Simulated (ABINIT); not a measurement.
# Calcium (Fm-3m): phonons and their coupling to the electrons

Wanted: the coupling constant λ of Calcium (Fm-3m) at ambient pressure.

Calculated with ABINIT 10.8.3; DFT LDA, scalar-relativistic, plane waves, PseudoDojo norm-conserving pseudopotentials.

### 1. The structure

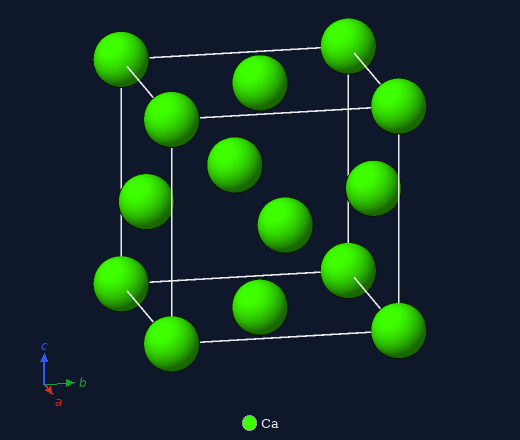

The starting structure, seen slightly off an axis (calcium green). This picture shows the conventional cell, with its axes. Some periodic images of atoms are drawn too.

### 2. A first look

A first run with smearing and empty bands tells whether the crystal has a gap, which decides between fixed occupations and smearing later on.

probe.abi reads:

```
# ground state
tolvrs 1.0d-08
prtden 1
prtwf 1

# basis, mesh and filling
ecut 30.0
ngkpt 6 6 6
nshiftk 1
shiftk 0.0 0.0 0.0
istwfk *1
occopt 7
tsmear 0.005
nband 11
nstep 100
diemac 9.0
prtebands 0
prtgsr 0

# cell and atoms
acell 7.467433318 7.467433318 7.467433318
rprim 
    0.0 0.7071067812 0.7071067812
    0.7071067812 0.0 0.7071067812
    0.7071067812 0.7071067812 0.0
ntypat 1
znucl 20
natom 1
typat 1
xred 
    0.0 0.0 0.0
pp_dirpath "./pseudo"
pseudos "Ca.upf"
```

Run with:

```bash
$ OMP_NUM_THREADS=1 mpirun -n 4 abinit probe.abi > probe.log
```

Numbers of over 12 decimals in the logs are rounded to 6 here.

probe.abo, the main output file:

```text
[banners, grids, parts of the stress and lines that vanish by symmetry left out]
- input  file    -> probe.abi
- output file    -> probe.abo
- root for input  files -> probei
[...]
Symmetries : space group Fm -3 m (#225); Bravais cF (face-center cubic)
[...]
mpw =        2332          nfft =       64000          nkpt =          16
[...]
== DATASET  1 ==================================================================
[...]
cutoff_energies: {ecut:  30.0, pawecutdg:  -1.0, }
[...]
ETOT  1  -38.659611376404    -3.866E+01 1.039E-01 8.422E-01
 ETOT  2  -38.671761114332    -1.215E-02 2.269E-02 6.364E-02
 ETOT  3  -38.671766558423    -5.444E-06 4.808E-03 8.827E-03
 ETOT  4  -38.671767458796    -9.004E-07 1.281E-03 2.905E-04
 ETOT  5  -38.671767493099    -3.430E-08 6.448E-04 2.291E-06
 ETOT  6  -38.671767493336    -2.362E-10 3.030E-04 7.911E-08
 ETOT  7  -38.671767493343    -7.695E-12 6.980E-05 1.036E-09
 At SCF step    7       vres2   =  1.04E-09 < tolvrs=  1.00E-08 =>converged.
[...]
sigma(1 1)=  7.79387327E-05  sigma(3 2)=  0.00000000E+00
  sigma(2 2)=  7.79387327E-05  sigma(3 1)=  0.00000000E+00
  sigma(3 3)=  7.79387327E-05  sigma(2 1)=  0.00000000E+00
[...]
convergence: {deltae: -7.695E-12, res2:  1.036E-09, residm:  6.980E-05, diffor: null, }
etotal    :  -3.86717675E+01
[...]
sigma(1 1)=  7.79387327E-05  sigma(3 2)=  0.00000000E+00
  sigma(2 2)=  7.79387327E-05  sigma(3 1)=  0.00000000E+00
  sigma(3 3)=  7.79387327E-05  sigma(2 1)=  0.00000000E+00
[...]
- sigma(1 1)=  2.29303668E+00  sigma(3 2)=  0.00000000E+00
- sigma(2 2)=  2.29303668E+00  sigma(3 1)=  0.00000000E+00
- sigma(3 3)=  2.29303668E+00  sigma(2 1)=  0.00000000E+00
[...]
fcart     -0.0000000000E+00 -0.0000000000E+00 -0.0000000000E+00
           strten      7.7938732651E-05  7.7938732651E-05  7.7938732651E-05
================================================================================

[key lines of the parts left out:]
pressure_GPa:  -2.2930E+00
```

Run time: 4.2 s. Hardware: 4 MPI ranks of Arm Neoverse V1, shared host.

Numbers from this step:

| Item | Value |
| --- | --- |
| volume per atom | 43.63 Å³ |
| pressure | -2.293 GPa |
| gap on the k-mesh | 0 eV |

No gap opens on this mesh, so smearing is kept; the printed pressure holds the stress of the finite basis too.

### 3. Relaxation

The harmonic expansion needs vanishing forces, and a free crystal bears no stress, so cell and atoms are brought to rest. Stress is more sensitive to the basis than forces are: the last 3 Ha under the cutoff are smoothed with ecutsm, and the cutoff is raised above that of the later runs.

relax.abi reads:

```
# relaxation
ionmov 2
optcell 2
dilatmx 1.08
ntime 40
tolmxf 1.0d-05
tolvrs 1.0d-14
prtwf 0
prtden 0
chksymtnons 0

# basis, mesh and filling
ecut 38.0
ecutsm 3.0
ngkpt 8 8 8
nshiftk 1
shiftk 0.0 0.0 0.0
istwfk *1
occopt 7
tsmear 0.01
nband 11
nstep 100
diemac 1000000.0
prtebands 0
prtgsr 0

# cell and atoms
acell 7.467433318 7.467433318 7.467433318
rprim 
    0.0 0.7071067812 0.7071067812
    0.7071067812 0.0 0.7071067812
    0.7071067812 0.7071067812 0.0
ntypat 1
znucl 20
natom 1
typat 1
xred 
    0.0 0.0 0.0
pp_dirpath "./pseudo"
pseudos "Ca.upf"
```

Run with:

```bash
$ OMP_NUM_THREADS=1 mpirun -n 4 abinit relax.abi > relax.log
```

relax.abo, the main output file:

```text
[banners, grids, parts of the stress and lines that vanish by symmetry left out]
- input  file    -> relax.abi
- output file    -> relax.abo
- root for input  files -> relaxi
[...]
Symmetries : space group Fm -3 m (#225); Bravais cF (face-center cubic)
[...]
mpw =        4184          nfft =      110592          nkpt =          29
[...]
== DATASET  1 ==================================================================
[...]
cutoff_energies: {ecut:  38.0, pawecutdg:  -1.0, }
[...]
ETOT  1  -38.659914023972    -3.866E+01 8.644E-02 1.641E+00
 ETOT  2  -38.673321324406    -1.341E-02 7.949E-03 1.414E-01
 ETOT  3  -38.673333406297    -1.208E-05 4.249E-03 3.512E-02
 ETOT  4  -38.673335004893    -1.599E-06 8.551E-04 1.486E-04
 ETOT  5  -38.673335023878    -1.898E-08 4.411E-04 9.628E-06
[...]
At SCF step   10       vres2   =  6.42E-16 < tolvrs=  1.00E-14 =>converged.
[...]
sigma(1 1)=  7.18072172E-05  sigma(3 2)=  0.00000000E+00
  sigma(2 2)=  7.18072172E-05  sigma(3 1)=  0.00000000E+00
  sigma(3 3)=  7.18072172E-05  sigma(2 1)=  0.00000000E+00
[...]
convergence: {deltae:  3.190E-12, res2:  6.421E-16, residm:  1.497E-04, diffor: null, }
etotal    :  -3.86733350E+01
[...]
ETOT  1  -38.673259999882    -3.867E+01 1.688E-04 3.344E+00
[...]
At SCF step    9       vres2   =  3.16E-15 < tolvrs=  1.00E-14 =>converged.
[...]
sigma(1 1)=  6.91270128E-05  sigma(3 2)=  0.00000000E+00
  sigma(2 2)=  6.91270128E-05  sigma(3 1)=  0.00000000E+00
  sigma(3 3)=  6.91270128E-05  sigma(2 1)=  0.00000000E+00
[...]
convergence: {deltae:  5.329E-13, res2:  3.155E-15, residm:  1.273E-05, diffor: null, }
etotal    :  -3.86734688E+01
[...]
ETOT  1  -38.489239825852    -3.849E+01 4.969E-01 2.201E+03
[...]
At SCF step   10       vres2   =  6.25E-15 < tolvrs=  1.00E-14 =>converged.
[...]
sigma(1 1)= -1.14788075E-05  sigma(3 2)=  0.00000000E+00
  sigma(2 2)= -1.14788075E-05  sigma(3 1)=  0.00000000E+00
  sigma(3 3)= -1.14788075E-05  sigma(2 1)=  0.00000000E+00
[...]
convergence: {deltae: -1.208E-12, res2:  6.254E-15, residm:  9.052E-04, diffor: null, }
etotal    :  -3.86747859E+01
[...]
ETOT  1  -38.673367389081    -3.867E+01 6.606E-04 2.606E+01
[...]
At SCF step   10       vres2   =  6.26E-17 < tolvrs=  1.00E-14 =>converged.
[...]
sigma(1 1)=  1.20305106E-06  sigma(3 2)=  0.00000000E+00
  sigma(2 2)=  1.20305106E-06  sigma(3 1)=  0.00000000E+00
  sigma(3 3)=  1.20305106E-06  sigma(2 1)=  0.00000000E+00
[...]
convergence: {deltae:  1.265E-12, res2:  6.262E-17, residm:  3.333E-06, diffor: null, }
etotal    :  -3.86748100E+01
[...]
ETOT  1  -38.674795963947    -3.867E+01 2.862E-06 2.472E-01
[...]
ETOT  8  -38.674810288087     4.640E-12 4.839E-07 3.557E-14
 ETOT  9  -38.674810288089    -2.231E-12 2.408E-07 7.110E-17
 At SCF step    9       vres2   =  7.11E-17 < tolvrs=  1.00E-14 =>converged.
[...]
sigma(1 1)=  1.52850367E-08  sigma(3 2)=  0.00000000E+00
  sigma(2 2)=  1.52850367E-08  sigma(3 1)=  0.00000000E+00
  sigma(3 3)=  1.52850367E-08  sigma(2 1)=  0.00000000E+00
[...]
convergence: {deltae: -2.231E-12, res2:  7.110E-17, residm:  2.408E-07, diffor: null, }
etotal    :  -3.86748103E+01
[...]
At Broyd/MD step   5, gradients are converged :
[...]
sigma(1 1)=  1.52850367E-08  sigma(3 2)=  0.00000000E+00
  sigma(2 2)=  1.52850367E-08  sigma(3 1)=  0.00000000E+00
  sigma(3 3)=  1.52850367E-08  sigma(2 1)=  0.00000000E+00
[...]
- sigma(1 1)=  4.49701305E-04  sigma(3 2)=  0.00000000E+00
- sigma(2 2)=  4.49701305E-04  sigma(3 1)=  0.00000000E+00
- sigma(3 3)=  4.49701305E-04  sigma(2 1)=  0.00000000E+00
[...]
fcart     -0.0000000000E+00 -0.0000000000E+00 -0.0000000000E+00
           strten      1.5285036686E-08  1.5285036686E-08  1.5285036685E-08
================================================================================

[key lines of the parts left out:]
pressure_GPa:  -4.4970E-04
Total energy (etotal) [Ha]= -3.86748102880894E+01
```

Wall time 52 s (4 MPI ranks).

Step by step:

```
step  energy less that of the first step (eV)  largest force (eV/Å)  volume (Å³)
   1                                   0.0000                0.0000        43.63
   2                                  -0.0036                0.0000        43.35
   3                                  -0.0395                0.0000        37.47
   4                                  -0.0401                0.0000        38.18
   5                                  -0.0401                0.0000        38.11
```

```csv
"conventional cell, symmetrised",before,after,change
a (Å),5.588,5.342,-4.4 %
b (Å),5.588,5.342,-4.4 %
c (Å),5.588,5.342,-4.4 %
volume (Å³/atom),43.63,38.11,-12.7 %
```

The relaxed structure:

```cif
data_structure
_symmetry_space_group_name_H-M 'P 1'
_symmetry_Int_Tables_number 1
_cell_length_a 3.7773
_cell_length_b 3.7773
_cell_length_c 3.7773
_cell_angle_alpha 60.000
_cell_angle_beta 60.000
_cell_angle_gamma 60.000
_cell_volume 38.11
loop_
_atom_site_label
_atom_site_type_symbol
_atom_site_fract_x
_atom_site_fract_y
_atom_site_fract_z
_atom_site_occupancy
Ca1 Ca 0.00000 0.00000 0.00000 1
```

This step gave:

| Property | Result |
| --- | --- |
| volume per atom | 38.11 Å³ |
| pressure | -4.50e-4 GPa |

The volume changes by -12.7 % in this run and stands -12.7 % from the first cell.

### 4. Self-consistent run for the response

First-order wavefunctions inherit every error of the ground state, hence the very tight tolvrs. Smearing stays on, as the first look found no gap above 0.3 eV.

gs.abi reads:

```
# ground state
tolvrs 1.0d-16
prtden 1
prtwf 1

# basis, mesh and filling
ecut 30.0
ngkpt 8 8 8
nshiftk 1
shiftk 0.0 0.0 0.0
istwfk *1
occopt 7
tsmear 0.01
nband 11
nstep 100
diemac 1000000.0
prtebands 0
prtgsr 0

# cell and atoms
acell 7.137991092 7.137991092 7.137991092
rprim 
    0.0 0.7071067812 0.7071067812
    0.7071067812 0.0 0.7071067812
    0.7071067812 0.7071067812 0.0
ntypat 1
znucl 20
natom 1
typat 1
xred 
    0.0 0.0 0.0
pp_dirpath "./pseudo"
pseudos "Ca.upf"
```

Run with:

```bash
$ OMP_NUM_THREADS=1 mpirun -n 4 abinit gs.abi > gs.log
```

gs.abo, the main output file:

```text
[banners, grids, parts of the stress and lines that vanish by symmetry left out]
- input  file    -> gs.abi
- output file    -> gs.abo
- root for input  files -> gsi
[...]
Symmetries : space group Fm -3 m (#225); Bravais cF (face-center cubic)
[...]
mpw =        2044          nfft =       46656          nkpt =          29
[...]
== DATASET  1 ==================================================================
[...]
cutoff_energies: {ecut:  30.0, pawecutdg:  -1.0, }
[...]
ETOT  1  -38.662743703491    -3.866E+01 1.229E-01 6.738E-01
 ETOT  2  -38.674680849158    -1.194E-02 5.773E-03 5.820E-02
 ETOT  3  -38.674685898986    -5.050E-06 3.048E-03 6.067E-03
 ETOT  4  -38.674686553944    -6.550E-07 9.399E-04 2.056E-04
 ETOT  5  -38.674686584216    -3.027E-08 5.408E-04 4.973E-06
[...]
ETOT  9  -38.674686584681    -1.407E-12 5.178E-05 6.503E-14
 ETOT 10  -38.674686584679     1.521E-12 3.160E-05 1.703E-17
 At SCF step   10       vres2   =  1.70E-17 < tolvrs=  1.00E-16 =>converged.
[...]
sigma(1 1)=  5.60024755E-06  sigma(3 2)=  0.00000000E+00
  sigma(2 2)=  5.60024755E-06  sigma(3 1)=  0.00000000E+00
  sigma(3 3)=  5.60024755E-06  sigma(2 1)=  0.00000000E+00
[...]
convergence: {deltae:  1.521E-12, res2:  1.703E-17, residm:  3.160E-05, diffor: null, }
etotal    :  -3.86746866E+01
[...]
sigma(1 1)=  5.60024755E-06  sigma(3 2)=  0.00000000E+00
  sigma(2 2)=  5.60024755E-06  sigma(3 1)=  0.00000000E+00
  sigma(3 3)=  5.60024755E-06  sigma(2 1)=  0.00000000E+00
[...]
- sigma(1 1)=  1.64764971E-01  sigma(3 2)=  0.00000000E+00
- sigma(2 2)=  1.64764971E-01  sigma(3 1)=  0.00000000E+00
- sigma(3 3)=  1.64764971E-01  sigma(2 1)=  0.00000000E+00
[...]
fcart     -0.0000000000E+00 -0.0000000000E+00 -0.0000000000E+00
           strten      5.6002475501E-06  5.6002475501E-06  5.6002475501E-06
================================================================================

[key lines of the parts left out:]
pressure_GPa:  -1.6476E-01
```

It took 6.8 s on 4 MPI ranks.

Numbers from this step:

```yaml
pressure: -0.1648 GPa
```

The cell stands at -0.16 GPa: the relaxation ran with a smoothed and higher cutoff, and the difference is a stress of the finite basis.

(Continued in part 2 of 5.)

[Host names and launcher messages were left out of these logs when they were recorded.]

[Logs are printed without paths, hosts, clocks, repeated set-up lines and the standing remarks that a program may print on its own settings, such as how far it seeks lower states.]

[Hosts, paths, dates, database ids (printed as entryN), source tags and the programs' standing remarks are cut or masked in the printed files.]
